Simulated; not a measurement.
# C₃H₉BF₂Si: a spread of methods and bases, part 2 of 2

Gaussian basis; the settings change from run to run. Earlier steps stand in the parts before.

## Step 9: r2SCAN/pcseg-2

Set apart from the defaults: atoms shaken by 0.08 Å, finite nuclei, D4 dispersion.

Contents of in.yaml:

```yaml
crystal:
  periodic: [false, false, false]
  atoms:
    - {symbol: C, position_ang: [0.385421, 0.940712, 1.459742]}
    - {symbol: Si, position_ang: [-0.034285, 0.151684, -0.033879]}
    - {symbol: C, position_ang: [1.221593, -1.154166, -0.465679]}
    - {symbol: C, position_ang: [-1.796169, -0.679762, 0.039918]}
    - {symbol: B, position_ang: [-0.078734, 1.440254, -1.480304]}
    - {symbol: F, position_ang: [-0.940487, 2.613238, -1.476909]}
    - {symbol: F, position_ang: [0.687384, 1.306393, -2.579449]}
    - {symbol: H, position_ang: [1.257150, 1.459437, 1.527539]}
    - {symbol: H, position_ang: [-0.321061, 1.666141, 1.848182]}
    - {symbol: H, position_ang: [0.506437, 0.170144, 2.384909]}
    - {symbol: H, position_ang: [1.088239, -1.601240, -1.337710]}
    - {symbol: H, position_ang: [1.334467, -2.060030, 0.259303]}
    - {symbol: H, position_ang: [2.290640, -0.736973, -0.500522]}
    - {symbol: H, position_ang: [-1.976222, -1.320153, -0.921651]}
    - {symbol: H, position_ang: [-1.751727, -1.578716, 0.864134]}
    - {symbol: H, position_ang: [-2.431190, -0.141534, 0.213074]}
basis:
  gaussian: {orbitals: pcseg-2, nuclear_model: gaussian}
hamiltonian: {xc: {name: r2SCAN}, dispersion: d4}
output: {forces: true}
```

Started as:

```
dft run in.yaml --threads 4 --pin off --events-out ev --progress --plain --max-ram 11315MiB
```

Output (excerpt; [...] marks lines left out):

```text
Functional definition: r2SCAN
  name "r2SCAN"
  cite "Furness, Kaplan, Ning, Perdew & Sun, J. Phys. Chem. Lett. 11, 8208 (2020) doi:10.1021/acs.jpclett.0c02405"
  cite "Furness, Kaplan, Ning, Perdew & Sun, J. Phys. Chem. Lett. 11, 9248 (2020) doi:10.1021/acs.jpclett.0c03077"
  parent r2scan
[...]
1694 factors; their error is unknown
[...]
mean field -17245.37819980 eV, -633.7559595054 hartree, gradient 5.8e-5 eV, S^2 0.000000; 0 other end points of the search recorded, 0 dependent functions left out
[...]
reference -17245.37821844 eV, -633.7559601906 hartree; 32, 32 occupied and 308, 308 virtual orbitals, 1694 factors
Total energy: -17245.47396410 eV, -633.7594787785 hartree
Atom 0 at     0.385421     0.940712     1.459742 Å, force    -1.304333    -1.455799     5.210474 eV/Å
Atom 1 at    -0.034285     0.151684    -0.033879 Å, force    -1.582932    -2.907958    -1.217216 eV/Å
[...]
Atom 6 at     0.687384     1.306393    -2.579449 Å, force    -0.816929     0.378701     0.842023 eV/Å
Atom 7 at     1.257150     1.459437     1.527539 Å, force     2.887806     1.397795    -0.349011 eV/Å
Atom 8 at    -0.321061     1.666141     1.848182 Å, force    -0.587262     0.046881    -0.120968 eV/Å
Atom 9 at     0.506437     0.170144     2.384909 Å, force    -0.434855     1.379239    -2.124805 eV/Å
Atom 10 at     1.088239    -1.601240    -1.337710 Å, force    -0.813365    -1.788678    -4.217675 eV/Å
Atom 11 at     1.334467    -2.060030     0.259303 Å, force    -0.500872     1.682816    -0.756782 eV/Å
Atom 12 at     2.290640    -0.736973    -0.500522 Å, force    -1.425842    -0.304613     0.054365 eV/Å
Atom 13 at    -1.976222    -1.320153    -0.921651 Å, force     0.213438     1.463699     1.477980 eV/Å
Atom 14 at    -1.751727    -1.578716     0.864134 Å, force    -0.066459     2.309166    -1.637688 eV/Å
Atom 15 at    -2.431190    -0.141534     0.213074 Å, force   -12.715099    10.462575     3.316360 eV/Å
Dipole moment:     0.121030    -0.306545     0.372918 e Å
```

Run time: 8.5 s. Hardware: 4 threads of Arm Neoverse V2, shared host; peak memory 0.57 GiB.

Largest force 19.445 eV/Å, dipole 2.39 D.

## Step 10: wB97M-V/ANO-RCC-VTZP

Contents of in.yaml:

```yaml
crystal:
  periodic: [false, false, false]
  atoms:
    - {symbol: C, position_ang: [0.408011, 0.900303, 1.568811]}
    - {symbol: Si, position_ang: [0.009903, 0.026485, -0.045171]}
    - {symbol: C, position_ang: [1.318473, -1.256452, -0.435829]}
    - {symbol: C, position_ang: [-1.683052, -0.777010, 0.076485]}
    - {symbol: B, position_ang: [-0.052050, 1.426280, -1.530432]}
    - {symbol: F, position_ang: [-0.907470, 2.438797, -1.494293]}
    - {symbol: F, position_ang: [0.742527, 1.401841, -2.590000]}
    - {symbol: H, position_ang: [1.393563, 1.371290, 1.538071]}
    - {symbol: H, position_ang: [-0.329088, 1.676335, 1.789018]}
    - {symbol: H, position_ang: [0.403871, 0.187370, 2.398372]}
    - {symbol: H, position_ang: [1.104761, -1.764450, -1.379481]}
    - {symbol: H, position_ang: [1.366198, -2.014576, 0.350855]}
    - {symbol: H, position_ang: [2.307135, -0.798942, -0.522037]}
    - {symbol: H, position_ang: [-1.943569, -1.305896, -0.843578]}
    - {symbol: H, position_ang: [-1.702555, -1.501582, 0.895661]}
    - {symbol: H, position_ang: [-2.459556, -0.032391, 0.267848]}
basis:
  gaussian: {orbitals: ANO-RCC-VTZP}
hamiltonian: {xc: {name: wB97M-V}}
```

Launched as before.

Output (excerpt; [...] marks lines left out):

```text
Functional definition: wB97M-V
  name "wB97M-V"
  cite "Mardirossian & Head-Gordon, J. Chem. Phys. 144, 214110 (2016) doi:10.1063/1.4952647"
  cite "Becke, J. Chem. Phys. 107, 8554 (1997) doi:10.1063/1.475007"
  cite "Vydrov & Van Voorhis, J. Chem. Phys. 133, 244103 (2010) doi:10.1063/1.3521275"
  # Of w^i u^j: cxij and so on, Table III.
[...]
  gx(w, u) = 1 - cx + cx01*u + cx10*w
  gss(w, u) = css00 + css04*u^4 + css10*w + css20*w^2 + css43*w^4*u^3
  gos(w, u) = cos00 + cos10*w + (cos20 + cos21*u)*w^2 + (cos60 + cos61*u)*w^6
[...]
      + integral(e_c_pw_mod_opposite_spin*gos(b97_w_opposite, b97_u_opposite)) + vv10(b, c)
2207 factors; their error is unknown
621 factors; integrals over basis functions are off by at most 7.5e-6 eV
[...]
mean field -17272.79254197 eV, -634.7634179983 hartree, gradient 1.6e-5 eV, S^2 0.000000; 0 other end points of the search recorded, 0 dependent functions left out
reference -17272.79265380 eV, -634.7634221078 hartree; 32, 32 occupied and 308, 308 virtual orbitals, 2207 factors
Total energy: -17272.79265380 eV, -634.7634221078 hartree
Relativity: scalar
```

Wall time 36 s (4 threads of Arm Neoverse V2, shared host); peak memory 1.7 GiB.

## Step 11: All runs side by side

| level | charge | multiplicity | geometry | functions | energy (eV) | time |
| --- | --- | --- | --- | --- | --- | --- |
| HF/6-31G* | 0 | 1 | relaxed | 127 | -17183.208 | 0.75 s |
| MP2/def2-SVP | 1 | 2 | shaken | 147 | -17187.676 | 8 s |
| BLYP/def2-SVP | 0 | 1 | relaxed | 147 | -17236.653 | 8.5 s |
| r2SCAN/def2-TZVPD | 0 | 1 | scaled | 352 | -17234.521 | 11 s |
| wB97M-V/x2c-TZVPPall | 0 | 1 | scaled | 354 | -17271.442 | 18 s |
| PBEsol/def2-mTZVP | -1 | 2 | relaxed | 163 | -17188.688 | 11 s |
| wPBEh/aug-cc-pVTZ | 0 | 1 | relaxed | 533 | -17241.511 | 17 s |
| r2SCAN/pcseg-2 | 0 | 1 | shaken | 340 | -17245.474 | 8.5 s |
| wB97M-V/ANO-RCC-VTZP | 0 | 1 | relaxed | 340 | -17272.793 | 36 s |

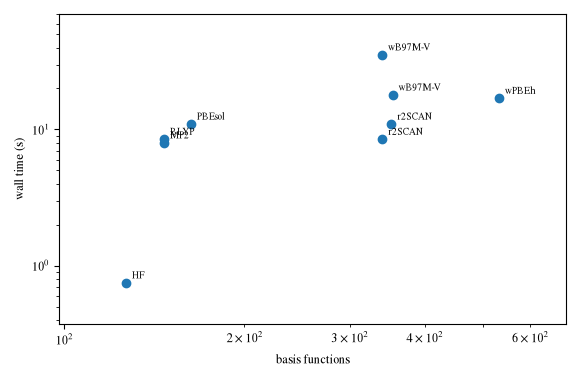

Wall time against the number of basis functions (shared host).

## Step 12: Results

What follows sums up all 2 parts.

| quantity | value |
| --- | --- |
| runs | 9 |
| quickest | HF/6-31G*, 0.75 s |
| slowest | wB97M-V/ANO-RCC-VTZP, 36 s |
| spread of total energies, same state and geometry | 89.6 eV |

Run time spans a factor of 47, from HF/6-31G* to wB97M-V/ANO-RCC-VTZP. The jobs differ in tasks and options as well as level. The totals spread over 90 eV; they can't be compared across methods or bases. Some of these runs are scalar-relativistic and others not, which shifts the totals of all-electron atoms past neon by several eV an atom and more; core potentials, where a basis has them, take the core out of the total altogether.
